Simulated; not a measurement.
**BH₂− (triplet): trial inputs and their diagnosis at scale of all distances = 1.721**

3 inputs are run for BH₂− (triplet) as typed; the log has to tell whether the result can be used and what must change.

The runs use an electronic-structure code, Gaussian basis; the settings change from run to run.

17 further runs of the same task are left out: 12 that didn't finish, 5 set aside as unsound or not needed.

### Step 1. The system

The geometry derives from a PBE0/def2-TZVPD stationary point (not a proven minimum). All distances are scaled together.

3 atoms, charge -1, spin multiplicity 3.

Atoms are counted from 1 here; the program's logs count them from 0.

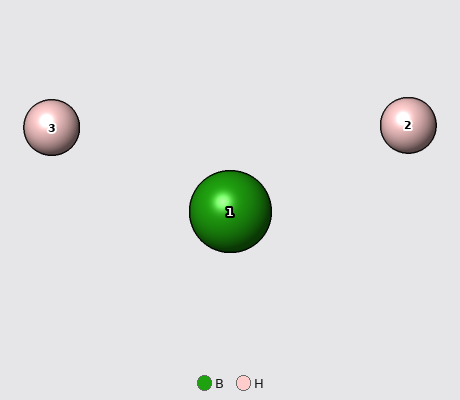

The structure; boron green, hydrogen pink; atoms are numbered from 1 in the order of the file.

As a file:

```xyz
3
BH2
B     0.0000   -0.1409    0.0000
H     0.0000    0.7558   -1.8777
H     0.0000    0.7558    1.8777
```

### Step 2. Try 1

Input file in.yaml:

```yaml
crystal:
  periodic: [false, false, false]
  atoms:
    - {symbol: B, position_ang: [0.000000, -0.140939, 0.000000]}
    - {symbol: H, position_ang: [0.000000, 0.755846, -1.877737]}
    - {symbol: H, position_ang: [0.000000, 0.755846, 1.877737]}
basis:
  gaussian: {orbitals: "6-31++G**"}
total_charge: -1
magnetization: {spin_polarized: false, initial_magnetization: 2}
hamiltonian: {pseudopotentials: {relativity: scalar}}
correlation: {method: sc_nevpt2, electrons: valence, active_space: {window: {electrons: 2, orbitals: 3}}}
output: {forces: true}
```

Command:

```
$ dft run in.yaml --threads 1 --pin off --events-out ev --progress --plain --max-ram 2393MiB
```

Output:

```text
Functional definition: HF
  name "HF"
  cite "Fock, Z. Phys. 61, 126 (1930) doi:10.1007/BF01340294"
  parent pbe
  exchange = exact_x
  correlation = 0
273 factors; integrals over basis functions are off by at most 6.3e-4 eV
mean field evaluation 1: about -692.9065 eV, gradient 1.2e1 eV
mean field evaluation 2: about -692.9082 eV, gradient 1.2e1 eV
mean field evaluation 4: about -695.2644 eV, gradient 2.8e0 eV
mean field evaluation 8: about -695.6637 eV, gradient 4.3e-1 eV
mean field evaluation 16: about -692.3089 eV, gradient 1.2e1 eV
mean field evaluation 32: about -693.0334 eV, gradient 2.8e-4 eV
mean field evaluation 64: about -694.8389 eV, gradient 1.5e0 eV
mean field evaluation 96: about -694.9520 eV, gradient 3.2e-3 eV
mean field -695.67316665 eV, -25.5655173302 hartree, gradient 5.8e-6 eV, S^2 2.000000; 11 other end points of the search recorded, 0 dependent functions left out
reference -695.67316665 eV, -25.5655173302 hartree; 5, 3 occupied and 26, 28 virtual orbitals, 273 factors
state -695.67316665 eV, -25.5655173302 hartree
state -695.67316665 eV, -25.5655173302 hartree; corrected -697.90277953 eV, -25.6474540924 hartree
WARN: 1 active orbitals are nearly empty or full. The corrections depend on them more than the energy does, and are more stable in an active space without them
the calculation of the forces begins
Error: an active orbital is full or empty, and SC-NEVPT2 has no forces then: leave it out of the active space
```

Wall time 0.57 s (1 thread of AMD EPYC 7R43, shared host).

What is wrong: The run stopped with an error. It says: «an active orbital is full or empty, and SC-NEVPT2 has no forces then: leave it out of the active space». Cure: drop the forces, or choose an active space whose orbitals are all partly filled.

### Step 3. Try 2

Input file in.yaml:

```yaml
crystal:
  periodic: [false, false, false]
  atoms:
    - {symbol: B, position_ang: [0.000000, -0.140939, 0.000000]}
    - {symbol: H, position_ang: [0.000000, 0.755846, -1.877737]}
    - {symbol: H, position_ang: [0.000000, 0.755846, 1.877737]}
basis:
  gaussian: {orbitals: 6-31G}
total_charge: -1
magnetization: {spin_polarized: false, initial_magnetization: 2}
correlation: {method: fic_mrcisd_q, electrons: valence, active_space: {window: {electrons: 4, orbitals: 4}, states: [{multiplicity: 3, weights: [1, 1]}], root: 5}}
accuracy: high
```

Launched as before.

Output:

```text
Error: the active space averages no state 5, counted from zero
```

It took 0.03 s on 1 thread of AMD EPYC 7R43, shared host.

What is wrong: The run was refused. The root asked for lies beyond the states averaged. Fix: average more states or name a lower root.

### Step 4. Try 3

Input file in.yaml:

```yaml
crystal:
  periodic: [false, false, false]
  atoms:
    - {symbol: B, position_ang: [0.000000, -0.140939, 0.000000]}
    - {symbol: H, position_ang: [0.000000, 0.755846, -1.877737]}
    - {symbol: H, position_ang: [0.000000, 0.755846, 1.877737]}
basis:
  gaussian: {orbitals: 6-31G}
total_charge: -1
magnetization: {spin_polarized: false, initial_magnetization: 2}
correlation: {active_space: {window: {electrons: 4, orbitals: 4}, places: [1, 2]}}
accuracy: high
```

Same command.

Output:

```text
Error: invalid value for `correlation.active_space`: name one of window, places and ras
```

Run time: 0.03 s. Hardware: 1 thread of AMD EPYC 7R43, shared host.

Diagnosis: The run was refused. The active space is defined twice. Fix: keep one definition.

### Step 5. How the runs ended

```tsv
try	level	ended	cause	time
1	NEVPT2(2,3)/6-31++G**	stopped by an error	an active orbital is full or empty, and SC-NEVPT2 has no forces then: leave it out of the active space	0.57 s
2	MRCISD+Q(4,4)/6-31G	refused	the root asked for lies beyond the states averaged	0.03 s
3	CASSCF(4,4)/6-31G	refused	the active space is defined twice	0.03 s
```

1 stopped by an error, 2 refused.
